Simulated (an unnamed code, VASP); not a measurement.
## Cross-check of CuTe between VASP and the unnamed code

Aim: how closely do two programs agree when they are given the same cell, functional and k mesh?

Calculated with the unnamed code; plane waves, with VASP 6.6.1 beside it; single point at PBEsol.

### Step 1. Starting point

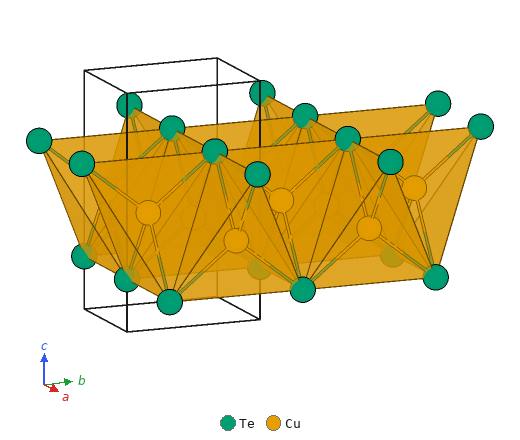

The starting structure, seen slightly off an axis (tellurium teal, copper orange). 2×2×1 cells are drawn. Some periodic images of atoms are drawn too.

As a file:

```cif
data_structure
_symmetry_space_group_name_H-M 'P 1'
_symmetry_Int_Tables_number 1
_cell_length_a 3.1550
_cell_length_b 4.0920
_cell_length_c 6.9560
_cell_angle_alpha 90.000
_cell_angle_beta 90.000
_cell_angle_gamma 90.000
_cell_volume 89.80
loop_
_atom_site_label
_atom_site_type_symbol
_atom_site_fract_x
_atom_site_fract_y
_atom_site_fract_z
_atom_site_occupancy
Te1 Te 0.50000 0.50000 0.77870 1
Te2 Te 0.00000 0.00000 0.22130 1
Cu3 Cu 0.50000 0.00000 0.54730 1
Cu4 Cu 0.00000 0.50000 0.45270 1
```

### Step 2. VASP: single point, PBEsol

With cell and atoms fixed, the geometry can't cause a difference; cores, projectors, grids and the points listed under the comparison can.

Lines of VASP's logs that name or quote its potential files are left out.

The input, INCAR:

```
SYSTEM = CuTe
PREC = Accurate
ENCUT = 400
EDIFF = 1E-05
NELM = 100
ISMEAR = 0
SIGMA = 0.05
LREAL = .FALSE.
ALGO = Normal
GGA = PS
NBANDS = 25
ISPIN = 2
MAGMOM = 0 0 0.6 -0.6
LASPH = .TRUE.
LMAXMIX = 4
LORBIT = 11
LWAVE = .FALSE.
LCHARG = .FALSE.
KPAR = 8
```

The input, POSCAR:

```
CuTe
1.0
    3.1550000000      0.0000000000      0.0000000000
    0.0000000000      4.0920000000      0.0000000000
    0.0000000000      0.0000000000      6.9560000000
Te Cu
2 2
Direct
    0.5000000000      0.5000000000      0.7787000000
    0.0000000000      0.0000000000      0.2213000000
    0.5000000000      0.0000000000      0.5473000000
    0.0000000000      0.5000000000      0.4527000000
```

The input, KPOINTS:

```
Automatic mesh
0
Gamma
8 6 4
0 0 0
```

PAW data sets: Te and Cu (PBE family, release 64).

Run with:

```
mpirun -np 8 vasp_std
```

Numbers of over 12 decimals in the logs are rounded to 6 here.

Output:

```text
[banner, memory and clock lines left out]
running    8 mpi-ranks, on    1 nodes
 distrk:  each k-point on    1 cores,    8 groups
 distr:  one band on    1 cores,    1 groups

 POSCAR found type information on POSCAR TeCu
 POSCAR found :  2 types and       4 ions
|                                                                             |
|           W    W    AA    RRRRR   N    N  II  N    N   GGGG   !!!           |
|           W    W   A  A   R    R  NN   N  II  NN   N  G    G  !!!           |
|           W    W  A    A  R    R  N N  N  II  N N  N  G       !!!           |
|           W WW W  AAAAAA  RRRRR   N  N N  II  N  N N  G  GGG   !            |
|           WW  WW  A    A  R   R   N   NN  II  N   NN  G    G                |
|           W    W  A    A  R    R  N    N  II  N    N   GGGG   !!!           |
|                                                                             |
|     For optimal performance we recommend to set                             |
|       NCORE = 2 up to number-of-cores-per-socket                            |
|     NCORE specifies how many cores store one orbital (NPAR=cpu/NCORE).      |
|     This setting can greatly improve the performance of VASP for DFT.       |
|     The default, NCORE=1 might be grossly inefficient on modern             |
|     multi-core architectures or massively parallel machines. Do your        |
|     Unfortunately you need to use the default for GW and RPA                |
|     calculations (for HF NCORE is supported but not extensively tested      |
|     yet).                                                                   |
|                                                                             |

|                                                                             |
|               ----> ADVICE to this user running VASP <----                  |
|                                                                             |
|     You enforced a specific xc type in the INCAR file but a different       |
|     [... a line on the potential file left out ...]
|     I HOPE YOU KNOW WHAT YOU ARE DOING!                                     |
|                                                                             |

 LDA part: xc-table for (Slater+PW92), standard interpolation
 POSCAR, INCAR and KPOINTS ok, starting setup
 FFT: planning ... GRIDC
 FFT: planning ... GRID_SOFT
 FFT: planning ... GRID
 WAVECAR not read
 entering main loop
       N       E                     dE             d eps       ncg     rms          rms(c)
DAV:   1     0.212882742719E+03    0.21288E+03   -0.11973E+04  6000   0.127E+03
DAV:   2    -0.267782085544E+01   -0.21556E+03   -0.20350E+03  6027   0.279E+02
DAV:   3    -0.171166529443E+02   -0.14439E+02   -0.13878E+02  7892   0.946E+01
DAV:   4    -0.176758815034E+02   -0.55923E+00   -0.55784E+00  8078   0.163E+01
DAV:   5    -0.176937708885E+02   -0.17889E-01   -0.17887E-01  9000   0.295E+00    0.166E+01
DAV:   6    -0.185918515700E+02   -0.89808E+00   -0.31001E+01  7318   0.144E+02    0.121E+01
DAV:   7    -0.159162045272E+02    0.26756E+01   -0.85815E+00  7594   0.815E+01    0.371E+00
DAV:   8    -0.159560167880E+02   -0.39812E-01   -0.12065E+00  9566   0.212E+01    0.226E+00
DAV:   9    -0.159138066580E+02    0.42210E-01   -0.30803E-01  8486   0.134E+01    0.161E+00
DAV:  10    -0.159207081691E+02   -0.69015E-02   -0.38366E-02  7510   0.566E+00    0.116E+00
DAV:  11    -0.159187468537E+02    0.19613E-02   -0.33415E-03  9306   0.784E-01    0.689E-01
DAV:  12    -0.159136702500E+02    0.50766E-02   -0.16176E-02  7979   0.387E+00    0.322E-01
DAV:  13    -0.159139163411E+02   -0.24609E-03   -0.30504E-03  7243   0.424E-01    0.184E-01
DAV:  14    -0.159139268875E+02   -0.10546E-04   -0.59375E-05  6836   0.585E-02    0.199E-01
DAV:  15    -0.159139093206E+02    0.17567E-04   -0.75561E-06  4402   0.254E-02    0.147E-01
DAV:  16    -0.159138889616E+02    0.20359E-04   -0.11930E-04  8838   0.141E-01    0.949E-02
DAV:  17    -0.159138881094E+02    0.85222E-06   -0.78173E-06  3680   0.399E-02
   1 F= -.15913888E+02 E0= -.15912708E+02  d E =-.235998E-02  mag=    -0.0000
```

From OUTCAR (step 2):

```text
ion  position               nearest neighbor table
   1  0.500  0.500  0.779-   3 2.60   3 2.60   4 2.76   4 2.76
   2  0.000  0.000  0.221-   4 2.60   4 2.60   3 2.76   3 2.76
   3  0.500  0.000  0.547-   1 2.60   1 2.60   4 2.67   4 2.67   4 2.67   4 2.67   2 2.76   2 2.76

  LATTYP: Found a simple orthorhombic cell.
 ALAT       =     3.1550000000
 B/A-ratio  =     1.2969889065
 C/A-ratio  =     2.2047543582

 Subroutine GETGRP returns: Found  8 space group operations
 (whereof  4 operations were pure point group operations)

The static configuration has the point symmetry C_2v.
 The point group associated with its full space group is D_2h.

 Found     60 irreducible k-points:

   k-points           NKPTS =     60   k-points in BZ     NKDIM =     60   number of bands    NBANDS=     25

   dimension x,y,z NGX =    24 NGY =   28 NGZ =   48
   dimension x,y,z NGXF=    48 NGYF=   56 NGZF=   96

   ENCUT  =  400.0 eV  29.40 Ry    5.42 a.u.   5.15  6.67 11.34*2*pi/ulx,y,z

   NELECT =      34.0000    total number of electrons

 k-points in reciprocal lattice and weights: Automatic mesh
   0.00000000  0.00000000  0.00000000       0.005
   0.12500000  0.00000000  0.00000000       0.010
   0.25000000  0.00000000  0.00000000       0.010
   0.37500000  0.00000000  0.00000000       0.010
   0.50000000  0.00000000  0.00000000       0.005
   0.00000000  0.16666667  0.00000000       0.010
   0.12500000  0.16666667  0.00000000       0.021
   0.25000000  0.16666667  0.00000000       0.021
   0.37500000  0.16666667  0.00000000       0.021
[...]
0.37500000  0.50000000  0.50000000       0.010
   0.50000000  0.50000000  0.50000000       0.005

 average (electrostatic) potential at core
       1 -88.1442       2 -88.1442       3 -64.5837       4 -64.5837

 E-fermi :   6.3337

 spin component 1
 k-point     1 :       0.0000    0.0000    0.0000
  band No.  band energies     occupation
    ...
     11       3.8884      1.00000
     12       4.0737      1.00000
     13       4.1325      1.00000
     14       4.5612      1.00000
     15       5.4376      1.00000
     16       6.6379      0.00000
     17       7.8948      0.00000
     18       8.2034      0.00000
     19       8.8324      0.00000
     20       9.5981      0.00000
    ...

 k-point     2 :       0.1250    0.0000    0.0000
  band No.  band energies     occupation
    ...
     11       3.8543      1.00000
     12       3.8804      1.00000
     13       4.1276      1.00000
     14       4.8603      1.00000
     15       5.6366      1.00000
     16       6.5985      0.00000
     17       6.7315      0.00000
     18       7.6713      0.00000
     19       8.2590      0.00000
     20       8.9853      0.00000
    ...

 k-point     3 :       0.2500    0.0000    0.0000
  band No.  band energies     occupation
    ...
     13       4.2191      1.00000
     14       4.6001      1.00000
     15       5.4256      1.00000
     16       5.5043      1.00000
     17       6.1224      1.00000
     18       6.9650      0.00000
     19       8.6871      0.00000
     20       9.3862      0.00000
     21      10.5460      0.00000
     22      11.2206      0.00000
    ...

 k-point     4 :       0.3750    0.0000    0.0000
  band No.  band energies     occupation
    ...
     13       4.1141      1.00000
     14       4.2270      1.00000
     15       4.5710      1.00000
     16       6.0545      1.00000
     17       6.1706      1.00000
     18       7.1343      0.00000
     19       9.1259      0.00000
     20       9.4593      0.00000
     21      10.3974      0.00000
     22      11.9763      0.00000
    ...

 k-point     5 :       0.5000    0.0000    0.0000
  band No.  band energies     occupation
    ...
     12       3.9251      1.00000
     13       4.0833      1.00000
     14       4.0833      1.00000
     15       5.0597      1.00000
     16       5.0597      1.00000
     17       6.8732      0.00000
     18       6.8732      0.00000
     19       9.5860      0.00000
     20       9.5860      0.00000
     21      11.4823      0.00000
    ...

 k-point     6 :       0.0000    0.1667    0.0000
  band No.  band energies     occupation
    ...
     12       3.8122      1.00000
     13       3.9963      1.00000
     14       4.4775      1.00000
     15       5.2251      1.00000
     16       5.4813      1.00000
     17       8.4048      0.00000
     18       9.0427      0.00000
     19       9.3919      0.00000
     20       9.6022      0.00000
     21      10.7305      0.00000
    ...

  Total       -1.7483934     -1.8362480     -1.2741410      0.0000000      0.0000000      0.0000000
  in kB      -31.1928588    -32.7602617    -22.7317837      0.0000000      0.0000000      0.0000000
  external PRESSURE =     -28.8949681 kB  Pullay stress =       0.0000000 kB

  energy-cutoff  :      400.00
  volume of cell :       89.80
      direct lattice vectors                 reciprocal lattice vectors
     3.155000000  0.000000000  0.000000000     0.316957211  0.000000000  0.000000000
     0.000000000  4.092000000  0.000000000     0.000000000  0.244379277  0.000000000
     0.000000000  0.000000000  6.956000000     0.000000000  0.000000000  0.143760782

 POSITION                                       TOTAL-FORCE (eV/Angst)
 -----------------------------------------------------------------------------------
      1.57750      2.04600      5.41664         0.000000      0.000000     -0.252413
      0.00000      0.00000      1.53936         0.000000      0.000000      0.252413
      1.57750      0.00000      3.80702         0.000000      0.000000     -0.118595
      0.00000      2.04600      3.14898         0.000000      0.000000      0.118595
 -----------------------------------------------------------------------------------
    total drift:                                0.000000      0.000000     -0.000000

  FREE ENERGIE OF THE ION-ELECTRON SYSTEM (eV)
  ---------------------------------------------------
  free  energy   TOTEN  =       -15.9138881094 eV

  energy  without entropy=      -15.9115281339  energy(sigma->0) =      -15.91270812

 total charge
# of ion       s       p       d       tot
------------------------------------------
    1        1.401   1.872   0.055   3.328
    2        1.401   1.872   0.055   3.328
    3        0.390   0.347   9.216   9.953
    4        0.390   0.347   9.216   9.953
--------------------------------------------------
tot          3.582   4.438  18.542  26.562

 magnetization (x)
# of ion       s       p       d       tot
------------------------------------------
    1        0.000   0.000  -0.000   0.000
    2       -0.000  -0.000   0.000  -0.000
    3       -0.000  -0.000  -0.000  -0.000
    4        0.000   0.000   0.000   0.000
--------------------------------------------------
tot          0.000   0.000   0.000   0.000

[... 1 further part left out ...]
```

The run ends at a pressure of -2.89 GPa, with forces up to 0.25 eV/Å.

(Continued in part 2 of 2.)

[Lines on the potential files, build, host, timing and source positions are cut from VASP's logs without a mark.]

[Logs are printed without paths, hosts, clocks, repeated set-up lines and the standing remarks that a program may print on its own settings, such as how far it seeks lower states.]

[Hosts, paths, dates, database ids (printed as entryN), source tags and the programs' standing remarks are cut or masked in the printed files.]
